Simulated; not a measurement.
# Neighbours in La₃AlN, shell by shell

La₃AlN, cubic, space group Pm3̄m (No. 221), with a = 5.027 Å. The picture shows the structure after relaxing cell and atoms with PBEsol.

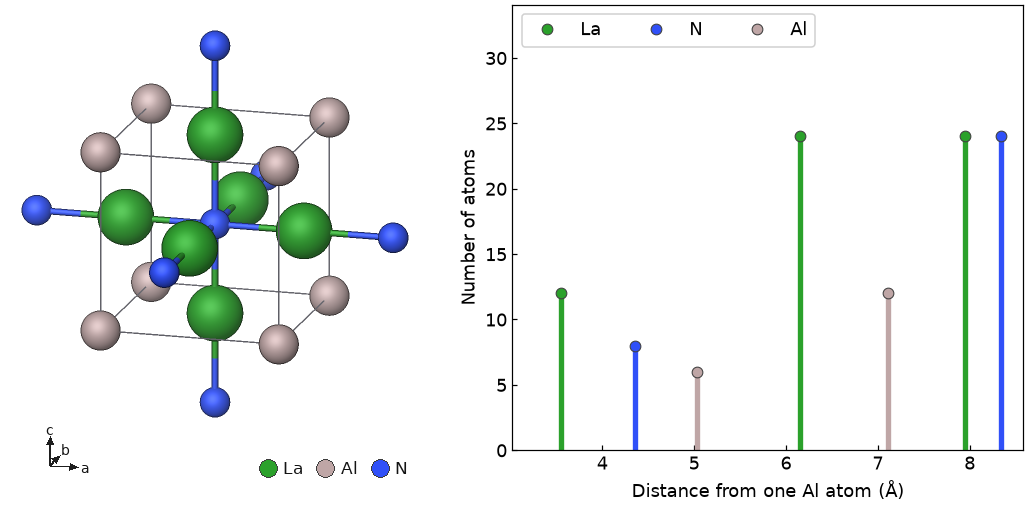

Counting outward from one Al, the atoms come in shells: 12 La at 3.55 Å, 8 N at 4.35 Å, 6 Al at 5.03 Å and 24 La at 6.16 Å. These are the distances at which a pair distribution function of the crystal peaks. The nearest other Al atoms lie 5.03 Å away, 1.41 times as far as the first shell.

| distance (Å) | element | atoms |
| --- | --- | --- |
| 3.555 | La | 12 |
| 4.354 | N | 8 |
| 5.027 | Al | 6 |
| 6.157 | La | 24 |
| 7.110 | Al | 12 |
| 7.949 | La | 24 |
| 8.337 | N | 24 |

Whether La₃AlN takes this structure at room conditions isn't tested here.

Run time: 11 s on 4 threads of Arm Neoverse V1, shared host (cell relaxation, PBEsol, La3AlN, 5 atoms, k-mesh 8×8×8, cutoff 420 eV).
